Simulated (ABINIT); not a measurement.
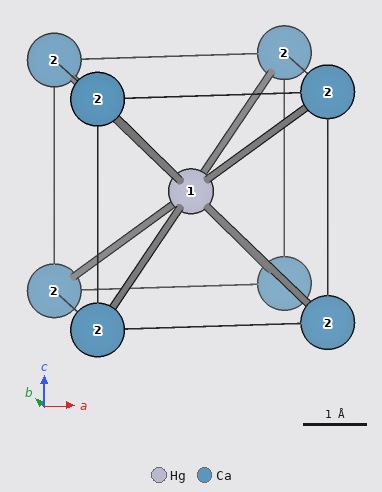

*The input geometry (ball-and-stick view of the cell of the calculation, seen slightly off an axis; atoms are numbered from 1 in the order of the input). An atom can appear more than once, as a periodic image.*

## Optical-spectrum calculation of CaHg (part 1 of 2)

- system: CaHg (Pm-3m, 2 atoms in the cell)
- method: Kohn-Sham DFT of a periodic cell, LDA, spin-orbit coupling, HGH LDA, no spin polarisation (ABINIT 10.8.3)

The structure derives from a Materials Project entry.

### The input
```
# Datasets
ndtset 3

# Pseudopotentials
pp_dirpath "./"
pseudos "Hg.hgh, Ca.hgh"

# Structure
structure "poscar:POSCAR"
natom 2

# Plane-wave basis
ecut 14.0

# k points
ngkpt 12 12 12
nshiftk 1
shiftk 0.5 0.5 0.5
istwfk *1

# Exchange and correlation
ixc 7

# Bands and occupations
occopt 4
tsmear 0.136 eV

# Spin
nspinor 2
nspden 1
so_psp 2*1

# SCF cycle
nstep 80

# Output
iomode 3
prteig 0
prtebands 0

# Dataset 1: ground state
nband1 12
tolvrs1 1.0e-12
prtden1 1
prtwf1 0
kptopt1 1

# Dataset 2: empty bands at fixed density
iscf2 -3
getden2 1
nband2 24
nbdbuf2 4
tolwfr2 1.0e-12
nstep2 120
prtden2 0
kptopt2 1

# Dataset 3: wave functions and velocity matrix elements in the full zone
optdriver3 8
wfk_task3 "wfk_optics_fullbz"
getwfk3 2
nband3 20
kptopt3 1
prtevk3 1
inclvkb3 2
```

### File POSCAR
```
CaHg
1.0
    3.7546546800      0.0000000000      0.0000000000
    0.0000000000      3.7546546800      0.0000000000
    0.0000000000      0.0000000000      3.7546546800
Hg Ca
1 1
Direct
    0.5000000000      0.5000000000      0.5000000000  Hg
    0.0000000000      0.0000000000      0.0000000000  Ca
```

### File optic.abi
```
&FILES
 ddkfile_1 = 'runo_DS3_1_EVK.nc',
 ddkfile_2 = 'runo_DS3_2_EVK.nc',
 ddkfile_3 = 'runo_DS3_3_EVK.nc',
 wfkfile = 'runo_DS3_WFK.nc'
/
&PARAMETERS
 broadening = 0.007350,
 domega = 0.002,
 maxomega = 0.8,
 scissor = 0.000000,
 tolerance = 0.002
/
&COMPUTATIONS
 num_lin_comp = 1,
 lin_comp = 11,
 num_nonlin_comp = 0
/
```

Machine: 1 thread of Arm Neoverse V1, 112 GiB of memory available, shared host.

Launch command:
```bash
abinit run.abi > log 2>&1
optic optic.abi > optic.log 2>&1
```

### Log
```
.Version 10.8.3 of ABINIT
 DATASET    1 : space group Pm -3 m (#221); Bravais cP (primitive cubic)
================================================================================
 Values of the parameters that define the memory need for DATASET  1.
     intxc =       0    ionmov =       0      iscf =       7    lmnmax =       9
     lnmax =       9     mgfft =      24  mpssoang =       5    mqgrid =    3001
     natom =       2  nloc_mem =       1    nspden =       1   nspinor =       2
    nsppol =       1      nsym =      48    n1xccc =       0    ntypat =       2
    occopt =       4   xclevel =       1
       mpw =         912          nfft =       13824          nkpt =          56
================================================================================
================================================================================

 DATASET    2 : space group Pm -3 m (#221); Bravais cP (primitive cubic)
================================================================================
 Values of the parameters that define the memory need for DATASET  2.
     intxc =       0    ionmov =       0      iscf =      -3    lmnmax =       9
     lnmax =       9     mgfft =      24  mpssoang =       5    mqgrid =    3001
     natom =       2  nloc_mem =       1    nspden =       1   nspinor =       2
    nsppol =       1      nsym =      48    n1xccc =       0    ntypat =       2
    occopt =       4   xclevel =       1
       mpw =         912          nfft =       13824          nkpt =          56
================================================================================
================================================================================

 DATASET    3 : space group Pm -3 m (#221); Bravais cP (primitive cubic)
================================================================================
 Values of the parameters that define the memory need for DATASET  3.
     intxc =       0    ionmov =       0      iscf =       7    lmnmax =       9
     lnmax =       9     mgfft =      24  mpssoang =       5    mqgrid =    3001
     natom =       2  nloc_mem =       1    nspden =       1   nspinor =       2
    nsppol =       1      nsym =      48    n1xccc =       0    ntypat =       2
    occopt =       4   xclevel =       1
       mpw =         912          nfft =       13824          nkpt =          56
================================================================================
================================================================================

--------------------------------------------------------------------------------
------------- Echo of variables that govern the present computation ------------
--------------------------------------------------------------------------------
 -outvars: echo values of preprocessed input variables --------
            acell      1.0000000000E+00  1.0000000000E+00  1.0000000000E+00 Bohr
              amu      2.00590000E+02  4.00780000E+01
             ecut      1.40000000E+01 Hartree
           getden1          0
           getden2          1
           getden3          0
           getwfk1          0
           getwfk2          0
           getwfk3          2
             iscf1          7
             iscf2         -3
             iscf3          7
              ixc           7
           jdtset        1    2    3
                       outvar_i_n : Printing only first  50 k-points.
         kptrlatt       12    0    0      0   12    0      0    0   12
          kptrlen      8.51432285E+01
            natom           2
            nband1         12
            nband2         24
            nband3         20
           nbdbuf1          0
           nbdbuf2          4
           nbdbuf3          0
           ndtset           3
            ngfft          24      24      24
             nkpt          56
          nspinor           2
            nstep1         80
            nstep2        120
            nstep3         80
             nsym          48
           ntypat           2
                       prtocc : prtvol=0, do not print more k-points.
                       prtocc : prtvol=0, do not print more k-points.
                       prtocc : prtvol=0, do not print more k-points.
           occopt           4
        optdriver1          0
        optdriver2          0
        optdriver3          8
           prtden1          1
           prtden2          0
           prtden3          1
        prtebands           0
           prteig           0
           prtevk1          0
           prtevk2          0
           prtevk3          1
            prtwf1          0
            prtwf2          1
            prtwf3          1
            rprim      7.0952690426E+00  0.0000000000E+00  0.0000000000E+00
                       0.0000000000E+00  7.0952690426E+00  0.0000000000E+00
                       0.0000000000E+00  0.0000000000E+00  7.0952690426E+00
           shiftk      5.00000000E-01  5.00000000E-01  5.00000000E-01
          spgroup         221
           tolvrs1     1.00000000E-12
           tolvrs2     0.00000000E+00
           tolvrs3     0.00000000E+00
           tolwfr1     0.00000000E+00
           tolwfr2     1.00000000E-12
           tolwfr3     0.00000000E+00
           tsmear      4.99790782E-03 Hartree
            typat      1  2
         wfk_task1          0
         wfk_task2          0
         wfk_task3          7
                       outvars : Printing only first  50 k-points.
           xangst      1.8773273400E+00  1.8773273400E+00  1.8773273400E+00
                       0.0000000000E+00  0.0000000000E+00  0.0000000000E+00
            xcart      3.5476345213E+00  3.5476345213E+00  3.5476345213E+00
                       0.0000000000E+00  0.0000000000E+00  0.0000000000E+00
             xred      5.0000000000E-01  5.0000000000E-01  5.0000000000E-01
                       0.0000000000E+00  0.0000000000E+00  0.0000000000E+00
            znucl       80.00000   20.00000

================================================================================

 chkinp: Checking input parameters for consistency, jdtset=   1.

 chkinp: Checking input parameters for consistency, jdtset=   2.

 chkinp: Checking input parameters for consistency, jdtset=   3.

================================================================================
== DATASET  1 ==================================================================

--- !DatasetInfo
iteration_state: {dtset: 1, }
dimensions: {natom: 2, nkpt: 56, mband: 12, nsppol: 1, nspinor: 2, nspden: 1, mpw: 912, }
cutoff_energies: {ecut:  14.0, pawecutdg:  -1.0, }
electrons: {nelect:   4.00000000E+00, charge:   0.00000000E+00, occopt:   4.00000000E+00, tsmear:   4.99790782E-03, }
meta: {optdriver: 0, ionmov: 0, optcell: 0, iscf: 7, paral_kgb: 0, }
...

 Exchange-correlation functional for the present dataset will be:
  LDA: Perdew-Wang 92 LSD fit to Ceperley-Alder data - ixc=7
  J.P.Perdew and Y.Wang, PRB 45, 13244 (1992)

 Real(R)+Recip(G) space primitive vectors, cartesian coordinates (Bohr,Bohr^-1):
 R(1)=  7.0952690  0.0000000  0.0000000  G(1)=  0.1409390  0.0000000  0.0000000
 R(2)=  0.0000000  7.0952690  0.0000000  G(2)=  0.0000000  0.1409390  0.0000000
 R(3)=  0.0000000  0.0000000  7.0952690  G(3)=  0.0000000  0.0000000  0.1409390
 Unit cell volume ucvol=  3.5719601E+02 bohr^3
 Angles (23,13,12)=  9.00000000E+01  9.00000000E+01  9.00000000E+01 degrees

 getcut: wavevector=  0.0000  0.0000  0.0000  ngfft=  24  24  24
         ecut(hartree)=     14.000   => boxcut(ratio)=   2.00823

--- Pseudopotential description ------------------------------------------------
- pspini: atom type   1  psp file is ./Hg.hgh
  80.00000   2.00000     10605                znucl, zion, pspdat
    3    1    2    0      2001   0.00000      pspcod,pspxc,lmax,lloc,mmax,r2well

 pspatm : COMMENT -
  the projectors are not normalized,
  so that the KB energies are not consistent with
  definition in PRB44, 8503 (1991).
  However, this does not influence the results obtained hereafter.

- pspini: atom type   2  psp file is ./Ca.hgh
  20.00000   2.00000     10605                znucl, zion, pspdat
    3    1    2    0      2001   0.00000      pspcod,pspxc,lmax,lloc,mmax,r2well

 pspatm : COMMENT -
  the projectors are not normalized,
  so that the KB energies are not consistent with
  definition in PRB44, 8503 (1991).
  However, this does not influence the results obtained hereafter.

  -1.67911218E+00                                ecore*ucvol(ha*bohr**3)
--------------------------------------------------------------------------------

================================================================================

--- !BeginCycle
iteration_state: {dtset: 1, }
solver: {iscf: 7, nstep: 80, nline: 4, wfoptalg: 0, }
tolerances: {tolvrs: 1.00E-12, }
...

     iter   Etot(hartree)      deltaE(h)  residm     vres2
 ETOT  1  -1.9189313243560    -1.919E+00 3.685E-02 2.923E+01
 ETOT  2  -1.9418271940591    -2.290E-02 1.071E-02 3.273E+00
 ETOT  3  -1.9433829252940    -1.556E-03 4.496E-03 1.209E-02
 ETOT  4  -1.9434234974836    -4.057E-05 3.113E-03 1.258E-03
 ETOT  5  -1.9434256257854    -2.128E-06 1.249E-03 1.744E-04
 ETOT  6  -1.9434258016806    -1.759E-07 2.093E-03 1.386E-05
 ETOT  7  -1.9434258160443    -1.436E-08 7.179E-04 1.821E-07
 ETOT  8  -1.9434258168611    -8.168E-10 1.050E-03 1.124E-08
 ETOT  9  -1.9434258169366    -7.547E-11 5.254E-04 9.111E-10
 ETOT 10  -1.9434258169440    -7.487E-12 5.849E-04 2.505E-11
 ETOT 11  -1.9434258169448    -7.698E-13 3.167E-04 1.876E-12
 ETOT 12  -1.9434258169449    -9.970E-14 2.409E-04 1.378E-13

 At SCF step   12       vres2   =  1.38E-13 < tolvrs=  1.00E-12 =>converged.

 Cartesian components of stress tensor (hartree/bohr^3)
  sigma(1 1)=  3.62248078E-04  sigma(3 2)=  0.00000000E+00
  sigma(2 2)=  3.62248078E-04  sigma(3 1)=  0.00000000E+00
  sigma(3 3)=  3.62248078E-04  sigma(2 1)=  0.00000000E+00
```
